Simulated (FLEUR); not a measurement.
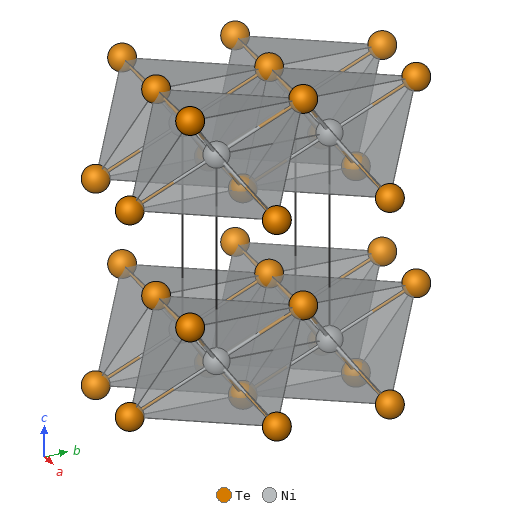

System: NiTe₂, space group P-3m1 (No. 164). The picture shows the conventional cell.

Structure:
```yaml
crystal:
  lattice:
    - [3.86100, 0.00000, 0.00000]
    - [-1.93050, 3.34372, 0.00000]
    - [0.00000, 0.00000, 5.29700]
  atoms:
    - { symbol: Te, position: [0.66667, 0.33333, 0.75000] }
    - { symbol: Te, position: [0.33333, 0.66667, 0.25000] }
    - { symbol: Ni, position: [0.00000, 0.00000, 0.00000] }
```

Calculation (FLEUR MaX-R8.1 (later development tree)): all-electron LAPW DFT, collinear spins; energies at scaled volumes of the given cell, shape and fractions fixed, counted from the fit's minimum, third-order Birch-Murnaghan fit. Level: PBE, collinear spin.

- k mesh: 8×8×5
- occupations: Fermi–Dirac
- smearing width: 0.05 eV
- potentials: all electron
- program settings: basis FLAPW, kmax 4.58 1/bohr

Predict the energy against volume. The volume takes the values 21.43, 21.88, 22.34, 22.80, 23.25, 23.71, 24.16 Å³/atom.

A third-order Birch–Murnaghan fit gives V0 = 23.09 Å³/atom, B0 = 77.6 GPa and B′ = 4.8. The energy is 33.59 meV/atom at volume 21.43 Å³/atom and 11.02 meV/atom at 24.16 Å³/atom; the lowest computed point is at volume 23.25 Å³/atom (0.26 meV/atom), and no other minimum shows.

| volume (Å³/atom) | energy (meV/atom) |
| --- | --- |
| 21.43 | 33.59 |
| 21.88 | 17.02 |
| 22.34 | 6.33 |
| 22.80 | 0.94 |
| 23.25 | 0.26 |
| 23.71 | 3.79 |
| 24.16 | 11.02 |

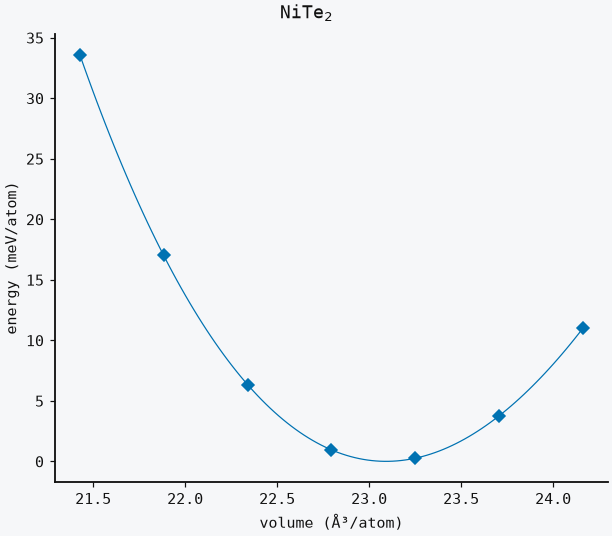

Keep in mind: shape and atomic fractions are frozen while scaling, which makes layered, chain and framework solids too stiff.
